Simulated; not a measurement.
# Counting the atoms in a cell of CaPd₂Ge₂

CaPd₂Ge₂ in the tetragonal space group I4/mmm; a = 4.216 Å and c = 10.023 Å. Cell and atoms were relaxed with LDA.

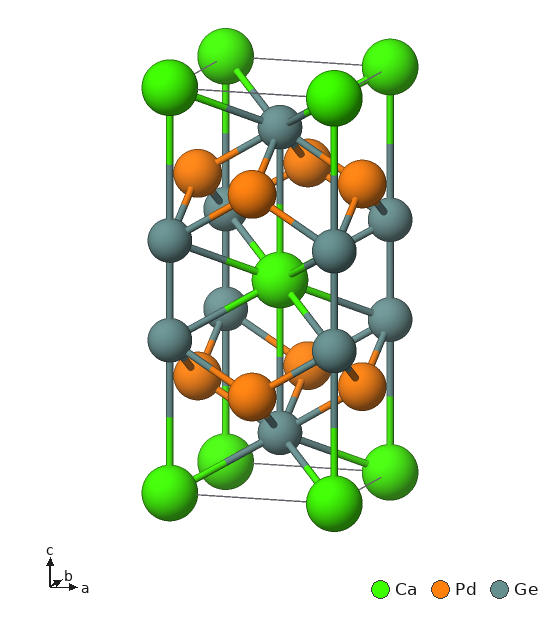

An atom on a face belongs half to this cell, one on an edge a quarter and one at a corner an eighth, since the neighbouring cells share it. That gives:

| element | place | drawn | share of each | atoms |
| --- | --- | --- | --- | --- |
| Ca | at a corner | 8 | 1/8 | 1 |
| Ca | inside | 1 | 1 | 1 |
| Pd | on a face | 8 | 1/2 | 4 |
| Ge | on an edge | 8 | 1/4 | 2 |
| Ge | inside | 2 | 1 | 2 |

So the cell holds 2 Ca, 4 Pd and 4 Ge, which is two formula units of CaPd₂Ge₂.

Its volume is 178.14 Å³ and the atoms in it weigh 796.36 u, so the density is 796.36 × 1.6605 / 178.14 = 7.42 g/cm³.

Cost of the run (cell relaxation, LDA, CaGe2Pd2, 5 atoms, k-mesh 6×6×6, cutoff 420 eV): 12 s of wall time on 4 threads of Intel Xeon Platinum 8259CL at 2.50GHz (Skylake/Cascade Lake), shared host.
